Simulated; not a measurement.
# ZrHCl: one candidate of a structure search

Aim: relax a trial structure of ZrHCl and see where it ends.

Method: DFT PBE, scalar-relativistic, plane waves, PAW.

**1. The system as given**

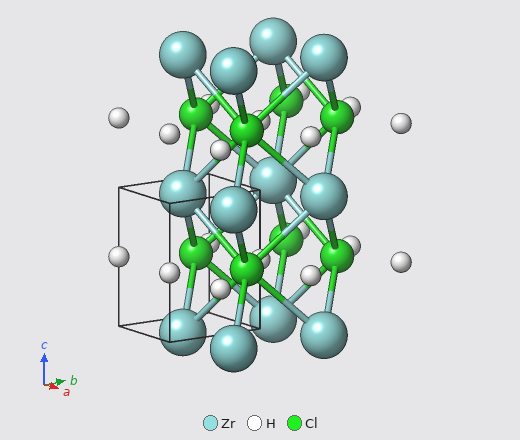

The starting structure, seen slightly off an axis (zirconium light teal, hydrogen white, chlorine green). 2×2×2 cells are drawn. Atoms on the faces are drawn again on the opposite ones.

Structure file:

```cif
data_structure
_symmetry_space_group_name_H-M 'P 1'
_symmetry_Int_Tables_number 1
_cell_length_a 4.0509
_cell_length_b 4.0509
_cell_length_c 3.9617
_cell_angle_alpha 90.000
_cell_angle_beta 90.000
_cell_angle_gamma 120.000
_cell_volume 56.30
loop_
_atom_site_label
_atom_site_type_symbol
_atom_site_fract_x
_atom_site_fract_y
_atom_site_fract_z
_atom_site_occupancy
Zr1 Zr 0.66667 0.33333 0.00000 1
H1 H 0.00000 0.00000 0.50000 1
Cl1 Cl 0.33333 0.66667 0.50000 1
```

The cell is invented: species swapped into a database cell of GdZnGe (P-6m2, No. 187), with Zr on the Gd sites, H on the Zn sites and Cl on the Ge sites. Lengths come from tabulated atomic sizes and are only a guess.

**2. Probe: one point on a coarse mesh**

Input file input.yaml:

```yaml
crystal:
  lattice:
    - [4.05092277, 0.0, 0.0]
    - [-2.02546138, 3.50820202, 0.0]
    - [0.0, 0.0, 3.96170346]
  atoms:
    - { symbol: Zr, position: [0.66666667, 0.33333333, 0.0] }
    - { symbol: H, position: [0.0, 0.0, 0.5] }
    - { symbol: Cl, position: [0.33333333, 0.66666667, 0.5] }
basis:
  ecutwfc: 420
kpoints:
  mp_grid: { grid: [6, 6, 4] }
hamiltonian:
  xc: pbe
scf:
  occupations: { method: gaussian, width: 0.1 }
  lower_state_search: "off"
output:
  forces: true
  stress: true
  eigenvalues: true
```

On the command line:

```bash
dft run input.yaml --threads 1 --pin off --max-ram 2560MiB --backend cpu --events-out ev --progress --plain --runs-dir out
```

What it wrote, cut to the lines that bear on the results:

```text
Warning: RAYON_NUM_THREADS=1 ignored (pool sized by the plan → 1); use --threads N
[...]
Pseudopotentials: kind: paw
Pseudopotential: Zr, paw, valence charge 12, recommended cutoff 420 eV (normal), Zr.paw
Pseudopotential: H, paw, valence charge 1, recommended cutoff 420 eV (normal), H.paw
Pseudopotential: Cl, paw, valence charge 7, recommended cutoff 420 eV (normal), Cl.paw
Functional definition: PBE
[...]
Crystal: 3 atoms, lattice volume = 56.302 Å³
Basis set: ecut = 420 eV, 1117 PW (Γ), exchange–correlation on 60×60×54 points (8 copies of the dense FFT grid, shifted against one another)
Bands: 14, of which v1, the nominal top of the filled ones, is band 10 counted from 1 (9 counted from 0)
Symmetry: 12 space group operations
[...]
SCF converged after 6 iterations
Free energy (F): -5277.620812 eV
[...]
E sigma→0 (E₀):  -5277.611785 eV
Entropy (-TS):   -0.018054 eV (-6.018 meV/atom)
Fermi energy:    8.579861 eV
[...]
--- Forces (eV/Å), atoms counted from 1 ---
  atom   1  Zr     0.00000000    -0.00000000     0.00000000
  atom   2  H     -0.00000000     0.00000000     0.00000000
  atom   3  Cl     0.00000000     0.00000000     0.00000000
[...]
--- Stress (GPa, compression-positive) ---
       -9.080946       0.000000       0.000000
        0.000000      -9.080946       0.000000
        0.000000       0.000000     -19.993961
  P = ⅓ Tr σ = -12.7186 GPa (-127.186 kbar)
--- Band table (eV; the first three rows and the last of 21) ---
  k-point 0: bands = ["-42.0905", "-20.0535", "-19.9775", "-19.9775", "-8.8249", "3.3264", "3.4061", "3.4061", "5.1083", "6.9003", "9.1890", "9.1890", "9.5090", "9.5090"]
[...]
```

Wall time 1.3 s (1 thread of Intel Xeon Platinum 8488C (Sapphire Rapids), shared host); peak memory 0.38 GiB.

From the probe: pressure -12.7 GPa, largest force 0.00 eV/Å, gap on this mesh none (metal). A guess like this is first relaxed loosely on the coarse mesh.

**3. Rough relaxation on the coarse mesh**

input.yaml, as its differences from that of step 2:

```diff
@@ -22 +22,6 @@
   eigenvalues: true
+relax:
+  adjacent_minimum: "off"
+  f_tol: 0.04
+  max_steps: 70
+  cell: { stress_tol: 0.4 }
```

On the command line:

```bash
dft run input.yaml --threads 1 --pin off --max-ram 2560MiB --backend cpu --events-out ev --progress --plain --runs-dir out
```

What it wrote:

```text
Warning: RAYON_NUM_THREADS=1 ignored (pool sized by the plan → 1); use --threads N
Engine: dft, x86_64-unknown-linux-gnu
[... 5 set-up lines as earlier in the session ...]
  parameter kappa = 0.804
  parameter beta = 0.06672455060314922
  exchange = pbe_x(kappa = kappa, mu = beta*pi^2/3)
  correlation = pbe_c(beta = beta)
Crystal: 3 atoms, lattice volume = 56.302 Å³
Basis set: ecut = 420 eV, 1117 PW (Γ), exchange–correlation on 60×60×54 points (8 copies of the dense FFT grid, shifted against one another)
Bands: 14, of which v1, the nominal top of the filled ones, is band 10 counted from 1 (9 counted from 0)
[... 1 set-up line as earlier in the session ...]
Space group: P-6m2 (ITA 187), of the structure as read, at distance tolerance 3.8e-5 Å
k-points: 21 of 144 (time reversal used)
Non-local potential: Zr, projectors of the file, l = 0: 3, l = 1: 2, l = 2: 2, l = 3: 2
Non-local potential: H, projectors of the file, l = 0: 2, l = 1: 1
Non-local potential: Cl, projectors of the file, l = 0: 2, l = 1: 2, l = 2: 2
PAW form: soft (Blöchl's): semilocal exchange-correlation on the pseudo side does not see the compensation charge
PAW one-centre angular grid: Zr, 590 points (default); XC on 64 Gauss nodes
PAW one-centre angular grid: H, 110 points (default); XC on 64 Gauss nodes
PAW one-centre angular grid: Cl, 110 points (default); XC on 64 Gauss nodes
Initial density: superposition of atomic densities (neutral atoms: chi_scale 0, normalization atom), corrected by the library's trained network
Initial wavefunctions: pseudopotential atomic-orbital guess
Functional: x = pbe(κ = 0.804, μ = 0.2195149727645171), c = pbe(β = 0.06672455060314922)
SCF iter   1: F=—  HF=-5277.628525 eV  |F-HF|=—  |Δ(HF+E_count)|=         —  Δρ=1.01e-2  dr2=6.85e-2  ethr=1.77e-3  ⟨swp⟩=5.0  Hψ=1420  notcnv=0
preconditioner: auto → none  [metal: Δε(μ)=0.069 eV  Ē_g=5.153 eV  σ=0.100 eV  W_gap=0.36  n_scr=8 (ndim 8)  ℏωp=15.6 eV  f_vac=0.000  D(μ)=3.44/eV (n_scr^D=28)  sad-step TF]
SCF iter   2: F=—  HF=-5277.623362 eV  |F-HF|=—  |Δ(HF+E_count)|=   5.16e-3  Δρ=6.04e-3  dr2=2.95e-2  ethr=3.43e-4  ⟨swp⟩=1.0  Hψ=462  notcnv=0
SCF iter   3: F=—  HF=-5277.620777 eV  |F-HF|=—  |Δ(HF+E_count)|=   2.59e-3  Δρ=1.17e-3  dr2=8.78e-4  ethr=1.47e-4  ⟨swp⟩=1.8  Hψ=318  notcnv=0
SCF iter   4: F=—  HF=-5277.620771 eV  |F-HF|=—  |Δ(HF+E_count)|=   5.57e-6  Δρ=3.63e-4  dr2=3.98e-5  ethr=4.39e-6  ⟨swp⟩=2.6  Hψ=493  notcnv=0
SCF iter   5: F=—  HF=-5277.620810 eV  |F-HF|=—  |Δ(HF+E_count)|=   3.82e-5  Δρ=7.40e-5  dr2=1.32e-6  ethr=1.99e-7  ⟨swp⟩=2.3  Hψ=429  notcnv=0
SCF iter   6: F=-5277.620812 eV  HF=-5277.620812 eV  |F-HF|=1.48e-8  |Δ(HF+E_count)|=   2.77e-6  Δρ=9.19e-6  dr2=2.09e-8  ethr=5.00e-10  ⟨swp⟩=6.0  Hψ=1385  notcnv=0
SCF 1 converged in 6 iterations: F = -5277.620812 eV  dr2 = 2.09e-8
relax step   1: F+E_penalty+E_count = -5277.62081244 eV  Δ(F+E_penalty+E_count) = +0.000e0 eV  max|allowed force component| = 4.025e-16 eV/Å  Δτ_max = 0.0000 Å  P = -12.719 GPa  Ω = 56.302 Å³  (6 SCF iters, dr2 threshold 1.00e-7 eV, accepted)
Crystal: 3 atoms, lattice volume = 51.396 Å³
Basis set: ecut = 420 eV, 1021 PW (Γ), exchange–correlation on 60×60×54 points (8 copies of the dense FFT grid, shifted against one another)
Initial density: handed on by an earlier stage of this run
Initial wavefunctions: those handed on with the density
iter 1 solved again at ethr=4.25e-4 eV; its pass at ethr=3.10e-3 eV (dr2=8.50e-2 eV) is discarded
SCF iter   1: F=—  HF=-5278.098027 eV  |F-HF|=—  |Δ(HF+E_count)|=         —  Δρ=8.79e-3  dr2=8.49e-2  ethr=4.25e-4  ⟨swp⟩=1.0  Hψ=1845  notcnv=0
preconditioner: auto → none  [metal: Δε(μ)=0.010 eV  Ē_g=7.569 eV  σ=0.100 eV  W_gap=0.06  n_scr=8 (ndim 8)  ℏωp=17.9 eV  f_vac=0.000  D(μ)=4.95/eV (n_scr^D=70)]
SCF iter   2: F=—  HF=-5278.078061 eV  |F-HF|=—  |Δ(HF+E_count)|=   2.00e-2  Δρ=2.70e-3  dr2=6.54e-3  ethr=4.24e-4  ⟨swp⟩=2.5  Hψ=404  notcnv=0
SCF iter   3: F=—  HF=-5278.076654 eV  |F-HF|=—  |Δ(HF+E_count)|=   1.41e-3  Δρ=8.71e-4  dr2=3.08e-4  ethr=3.27e-5  ⟨swp⟩=2.0  Hψ=385  notcnv=0
SCF iter   4: F=—  HF=-5278.076643 eV  |F-HF|=—  |Δ(HF+E_count)|=   1.10e-5  Δρ=2.08e-4  dr2=1.64e-5  ethr=1.54e-6  ⟨swp⟩=2.3  Hψ=457  notcnv=0
SCF iter   5: F=—  HF=-5278.076650 eV  |F-HF|=—  |Δ(HF+E_count)|=   7.29e-6  Δρ=4.67e-5  dr2=4.53e-7  ethr=8.18e-8  ⟨swp⟩=2.9  Hψ=518  notcnv=0
SCF iter   6: F=-5278.076650 eV  HF=-5278.076650 eV  |F-HF|=1.17e-8  |Δ(HF+E_count)|=   5.77e-7  Δρ=7.33e-6  dr2=2.78e-8  ethr=1.50e-9  ⟨swp⟩=5.0  Hψ=1357  notcnv=0
SCF 2 converged in 6 iterations: F = -5278.076650 eV  dr2 = 2.78e-8
relax step   2: F+E_penalty+E_count = -5278.07665043 eV  Δ(F+E_penalty+E_count) = -4.558e-1 eV  max|allowed force component| = 1.041e-16 eV/Å  Δτ_max = 0.0000 Å  P = -11.230 GPa  Ω = 51.396 Å³  energy of the carried Pulay correction = +1.184e-3 eV  (6 SCF iters, dr2 threshold 3.00e-7 eV, accepted)
Crystal: 3 atoms, lattice volume = 47.831 Å³
Basis set: ecut = 420 eV, 947 PW (Γ), exchange–correlation on 60×60×54 points (8 copies of the dense FFT grid, shifted against one another)
iter 1 solved again at ethr=3.09e-4 eV; its pass at ethr=3.10e-3 eV (dr2=6.17e-2 eV) is discarded
SCF iter   1: F=—  HF=-5278.481756 eV  |F-HF|=—  |Δ(HF+E_count)|=         —  Δρ=8.06e-3  dr2=6.17e-2  ethr=3.09e-4  ⟨swp⟩=1.0  Hψ=1869  notcnv=0
preconditioner: auto → none  [metal: Δε(μ)=0.064 eV  Ē_g=8.109 eV  σ=0.100 eV  W_gap=0.34  n_scr=8 (ndim 8)  ℏωp=18.6 eV  f_vac=0.000  D(μ)=2.87/eV (n_scr^D=26)]
SCF iter   2: F=—  HF=-5278.465263 eV  |F-HF|=—  |Δ(HF+E_count)|=   1.65e-2  Δρ=2.41e-3  dr2=3.58e-3  ethr=3.08e-4  ⟨swp⟩=2.6  Hψ=422  notcnv=0
SCF iter   3: F=—  HF=-5278.464547 eV  |F-HF|=—  |Δ(HF+E_count)|=   7.16e-4  Δρ=7.55e-4  dr2=1.92e-4  ethr=1.79e-5  ⟨swp⟩=2.2  Hψ=372  notcnv=0
SCF iter   4: F=—  HF=-5278.464552 eV  |F-HF|=—  |Δ(HF+E_count)|=   4.69e-6  Δρ=1.20e-4  dr2=3.99e-6  ethr=9.58e-7  ⟨swp⟩=2.5  Hψ=428  notcnv=0
iter 5 did not close the SCF: its close was put off for the readings that it lacked (scf_convergence_deferred on its scf_iter line)
SCF iter   5: F=-5278.464555 eV  HF=-5278.464555 eV  |F-HF|=1.98e-7  |Δ(HF+E_count)|=   2.89e-6  Δρ=2.99e-5  dr2=1.56e-7  ethr=2.00e-8  ⟨swp⟩=2.9  Hψ=535  notcnv=0
SCF iter   6: F=-5278.464555 eV  HF=-5278.464555 eV  |F-HF|=2.57e-9  |Δ(HF+E_count)|=   2.26e-7  Δρ=4.18e-6  dr2=6.73e-9  ethr=7.79e-10  ⟨swp⟩=2.9  Hψ=1082  notcnv=0
SCF 3 converged in 6 iterations: F = -5278.464555 eV  dr2 = 6.73e-9
relax step   3: F+E_penalty+E_count = -5278.46455507 eV  Δ(F+E_penalty+E_count) = -3.879e-1 eV  max|allowed force component| = 2.637e-16 eV/Å  Δτ_max = 0.0000 Å  P = -9.734 GPa  Ω = 47.831 Å³  energy of the carried Pulay correction = +2.122e-3 eV  (6 SCF iters, dr2 threshold 3.00e-7 eV, accepted)
[... 12 lines left out ...]
relax step   4: F+E_penalty+E_count = -5278.79965940 eV  Δ(F+E_penalty+E_count) = -3.351e-1 eV  max|allowed force component| = 5.220e-16 eV/Å  Δτ_max = 0.0000 Å  P = -6.936 GPa  Ω = 44.953 Å³  energy of the carried Pulay correction = +2.932e-3 eV  (6 SCF iters, dr2 threshold 3.00e-7 eV, accepted)
[... 12 lines left out ...]
relax step   5: F+E_penalty+E_count = -5279.02644330 eV  Δ(F+E_penalty+E_count) = -2.268e-1 eV  max|allowed force component| = 4.726e-16 eV/Å  Δτ_max = 0.0000 Å  P = -2.794 GPa  Ω = 42.488 Å³  energy of the carried Pulay correction = +3.666e-3 eV  (6 SCF iters, dr2 threshold 3.00e-7 eV, accepted)
[... 12 lines left out ...]
relax step   6: F+E_penalty+E_count = -5279.04993603 eV  Δ(F+E_penalty+E_count) = -2.349e-2 eV  max|allowed force component| = 2.571e-16 eV/Å  Δτ_max = 0.0000 Å  P = +3.369 GPa  Ω = 40.239 Å³  energy of the carried Pulay correction = +4.369e-3 eV  (6 SCF iters, dr2 threshold 3.00e-7 eV, accepted)
[... 12 lines left out ...]
relax step   7: F+E_penalty+E_count = -5279.07414499 eV  Δ(F+E_penalty+E_count) = -2.421e-2 eV  max|allowed force component| = 1.542e-16 eV/Å  Δτ_max = 0.0000 Å  P = -0.103 GPa  Ω = 41.395 Å³  energy of the carried Pulay correction = +4.005e-3 eV  (6 SCF iters, dr2 threshold 3.00e-7 eV, accepted)
[... 12 lines left out ...]
relax step   8: F+E_penalty+E_count = -5279.07491425 eV  Δ(F+E_penalty+E_count) = -7.693e-4 eV  max|allowed force component| = 4.549e-17 eV/Å  Δτ_max = 0.0000 Å  P = +0.094 GPa  Ω = 41.364 Å³  energy of the carried Pulay correction = +4.017e-3 eV  (6 SCF iters, dr2 threshold 3.00e-7 eV, accepted)
Basis set: ecut = 420 eV, 827 PW (Γ), exchange–correlation on 54×54×48 points (8 copies of the dense FFT grid, shifted against one another)
Initial wavefunctions: pseudopotential atomic-orbital guess (no wavefunctions were taken with the density)
iter 1 solved again at ethr=2.09e-7 eV; its pass at ethr=3.10e-3 eV (dr2=4.18e-5 eV) is discarded
SCF iter   1: F=—  HF=-5279.073220 eV  |F-HF|=—  |Δ(HF+E_count)|=         —  Δρ=2.60e-4  dr2=2.87e-6  ethr=2.09e-7  ⟨swp⟩=2.9  Hψ=2299  notcnv=0
preconditioner: auto → none  [insulator: Δε(μ)=0.161 eV  Ē_g=8.999 eV  σ=0.100 eV  W_gap=0.67  n_scr=8 (ndim 8)  ℏωp=20.0 eV  f_vac=0.000  D(μ)=1.04/eV (n_scr^D=8)  ε∞_Penn≈5.9]
SCF iter   2: F=—  HF=-5279.073226 eV  |F-HF|=—  |Δ(HF+E_count)|=   5.67e-6  Δρ=1.30e-4  dr2=6.46e-7  ethr=1.43e-8  ⟨swp⟩=2.0  Hψ=364  notcnv=0
SCF iter   3: F=—  HF=-5279.073233 eV  |F-HF|=—  |Δ(HF+E_count)|=   6.85e-6  Δρ=6.62e-6  dr2=7.81e-9  ethr=3.23e-9  ⟨swp⟩=2.0  Hψ=387  notcnv=0
iter 4 did not close the SCF: its close was put off for the readings that it lacked (scf_convergence_deferred on its scf_iter line)
SCF iter   4: F=-5279.073233 eV  HF=-5279.073233 eV  |F-HF|=4.23e-10  |Δ(HF+E_count)|=   1.05e-8  Δρ=1.08e-6  dr2=1.33e-10  ethr=3.91e-11  ⟨swp⟩=2.2  Hψ=500  notcnv=0
iter 5 did not close the SCF: its close was put off for the readings that it lacked (scf_convergence_deferred on its scf_iter line)
SCF iter   5: F=-5279.073233 eV  HF=-5279.073233 eV  |F-HF|=0.00e0  |Δ(HF+E_count)|=  4.52e-10  Δρ=1.70e-7  dr2=7.46e-12  ethr=1.00e-12  ⟨swp⟩=2.0  Hψ=434  notcnv=0
SCF iter   6: F=-5279.073233 eV  HF=-5279.073233 eV  |F-HF|=0.00e0  |Δ(HF+E_count)|=  1.82e-12  Δρ=4.96e-8  dr2=4.15e-13  ethr=1.00e-12  ⟨swp⟩=1.8  Hψ=694  notcnv=0
SCF 9 converged in 6 iterations: F = -5279.073233 eV  dr2 = 4.15e-13
relax step   9: F+E_penalty+E_count = -5279.07323300 eV  Δ(F+E_penalty+E_count) = +1.681e-3 eV  max|allowed force component| = 9.502e-17 eV/Å  Δτ_max = 0.0000 Å  P = +0.060 GPa  Ω = 41.364 Å³  stress off target by 6.36e-2 GPa  SCF on the basis re-selected at this cell (its energy is not comparable with the rows above)  (6 SCF iters)
basis re-selected at this cell: Δ(F+E_penalty+E_count) = +1.681e-3 eV, ΔP = -0.034 GPa vs the last step (what re-selecting the basis moved, of the pressure what is left beyond the Pulay correction that the steps carried, after the strain that the cell walked since its last selection, with what the two solves' SCF thresholds leave and, on support functions, any second-order correction that the steps lacked; it is no measure of the basis error at this ecutwfc). The dense FFT grid was sized anew with the basis: this SCF ran on 27×27×24 points, the steps before it on 30×30×27, so part of this shift can come from that change (see relax.cell in the input reference). This SCF's stress stands 6.36e-2 GPa from its target on what of the cell is left free (relax.cell.stress_tol is 4.00e-1 GPa) and its largest allowed force component is 9.50e-17 eV/Å (relax.f_tol is 4.00e-2 eV/Å): within both
SCF converged after 6 iterations
Free energy (F): -5279.073233 eV
Harris-Foulkes:  -5279.073233 eV  (|F-HF|=0.00e0)
Internal energy: -5279.068014 eV  (E = F + TS)
E sigma→0 (E₀):  -5279.070623 eV
Entropy (-TS):   -0.005219 eV (-1.740 meV/atom)
Fermi energy:    12.930208 eV
--- Per-component energies (eV) ---
  E_band       = -98.566654
  E_kinetic    = 509.487375
  E_local      = -827.056021  (includes V_loc(G=0)·N_el)
  E_nonlocal   = 110.491525
  E_hartree    = 255.832285
  E_xc         = -278.284344
  E_vxc        = -325.542076  (∫ρ·V_xc dr)
  E_paw        = -3613.665785  (= ΣΔE_a)
  E_vpaw       = -77.611117  (= ΣTr[D̂ρ^β])
  E_aug_tail   = -0.000924  (compensation charges beyond the density's cutoff)
  E_ewald      = -1435.872126
  E_smearing   = -0.005219  (= −TS)
  E_closure    = 0.000000  (closes the sum)
  Σ components = -5279.073233   (vs F -5279.073233, Δ=0.00e0)
--- Forces (eV/Å), atoms counted from 1 ---
  atom   1  Zr     0.00000000     0.00000000     0.00000000
  atom   2  H      0.00000000     0.00000000     0.00000000
  atom   3  Cl     0.00000000    -0.00000000     0.00000000
  max |Σ_I F_I| component: 1.59e-16 eV/Å
--- Stress (GPa, compression-positive) ---
        0.063636      -0.000000       0.000000
       -0.000000       0.063636       0.000000
        0.000000       0.000000       0.053018
  P = ⅓ Tr σ = 0.0601 GPa (0.601 kbar)
--- Band table (eV; the first three rows and the last of 21) ---
  k-point 0: bands = ["-37.1847", "-15.2247", "-15.2247", "-14.7883", "-6.1378", "5.8365", "5.8365", "8.1148", "8.4944", "10.3852", "14.3017", "14.3017", "15.0014", "15.0014"]
  k-point 1: bands = ["-37.1460", "-15.2055", "-15.1788", "-15.1788", "-5.6415", "5.5550", "6.1226", "6.1226", "9.4041", "12.2966", "12.2966", "12.7737", "14.7466", "14.7466"]
  k-point 2: bands = ["-37.1069", "-15.5938", "-15.1323", "-15.1323", "-5.0763", "3.8142", "6.3910", "6.3910", "10.4737", "12.3116", "12.3116", "12.5495", "12.5495", "14.7244"]
  k-point 20: bands = ["-37.0996", "-15.5249", "-15.2159", "-15.1965", "-5.1812", "4.2078", "4.5364", "6.3639", "12.4306", "12.6330", "13.0790", "14.1515", "15.6606", "15.8812"]
--- Relaxed structure (8 steps of the walk, 8 accepted, 1 SCFs on fresh bases) ---
  F+E_penalty+E_count = -5279.07323300 eV   max|allowed force component| = 9.502e-17 eV/Å   (the final SCF, on the basis selected at the relaxed cell)
  cell:  # Å, volume = 41.3638 Å³
    - [3.942587163141406, -2.809549701910882e-9, 0.0]
    - [-1.9712935791375612, 3.414380641319655, 0.0]
    - [0.0, 0.0, 3.07274964784049]
  atoms:
    - { symbol: Zr, position: [0.6666666666666665, 0.3333333333333332, 0.0] }
    - { symbol: H, position: [-2.957112332368498e-34, -6.587750413152669e-34, 0.4999999999999999] }
    - { symbol: Cl, position: [0.3333333333333333, 0.6666666666666666, 0.4999999999999999] }
```

It took 13 s on 1 thread of Intel Xeon Platinum 8488C (Sapphire Rapids), shared host; peak memory 0.4 GiB.

Step by step:

| step | E - E(step 1) (eV/cell) | largest force component (eV/Å) | pressure (GPa) | volume (Å³) |
| --- | --- | --- | --- | --- |
| 1 | 0.0000 | 0.0000 | -12.72 | 56.30 |
| 2 | -0.4558 | 0.0000 | -11.23 | 51.40 |
| 3 | -0.8437 | 0.0000 | -9.73 | 47.83 |
| 4 | -1.1788 | 0.0000 | -6.94 | 44.95 |
| 5 | -1.4056 | 0.0000 | -2.79 | 42.49 |
| 6 | -1.4291 | 0.0000 | 3.37 | 40.24 |
| 7 | -1.4533 | 0.0000 | -0.10 | 41.40 |
| 8 | -1.4541 | 0.0000 | 0.09 | 41.36 |
| 9 | -1.4524 | 0.0000 | 0.06 | 41.36 |

Step 1 is the start. Step 9 repeats the geometry before it on a plane-wave basis chosen anew for that cell, so its energy need not be comparable with the rows above.

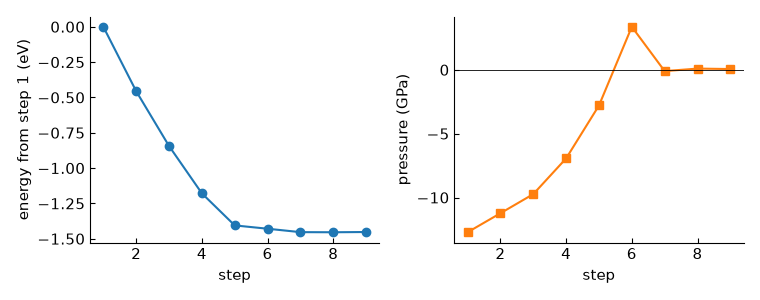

Energy and pressure along the relaxation.

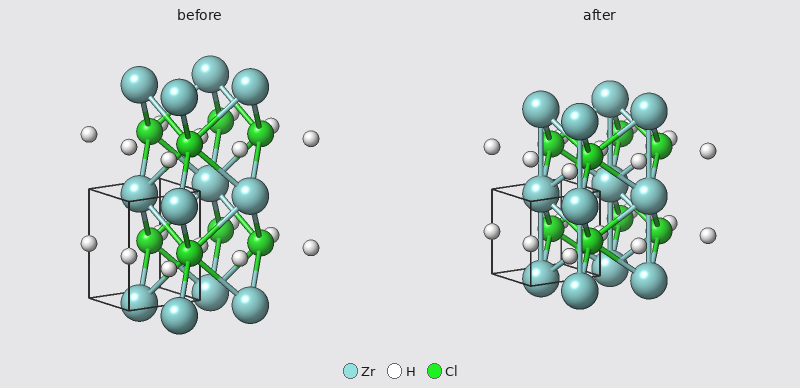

The structure before (left) and after (right) the relaxation, drawn at the same scale.

|  | before | after | change |
| --- | --- | --- | --- |
| a (Å) | 4.051 | 3.943 | -2.7 % |
| b (Å) | 4.051 | 3.943 | -2.7 % |
| c (Å) | 3.962 | 3.073 | -22.4 % |
| volume (Å³/atom) | 18.77 | 13.79 | -26.5 % |
| shortest distance (Å) | 2.339 | 2.276 | -2.7 % |
| space group (0.01 Å) | P-6m2 | P-6m2 | same |

Forces and stress were held to the start's 12 operations: a distortion of lower symmetry was not tested.

(Part 1 of 3 ends here.)
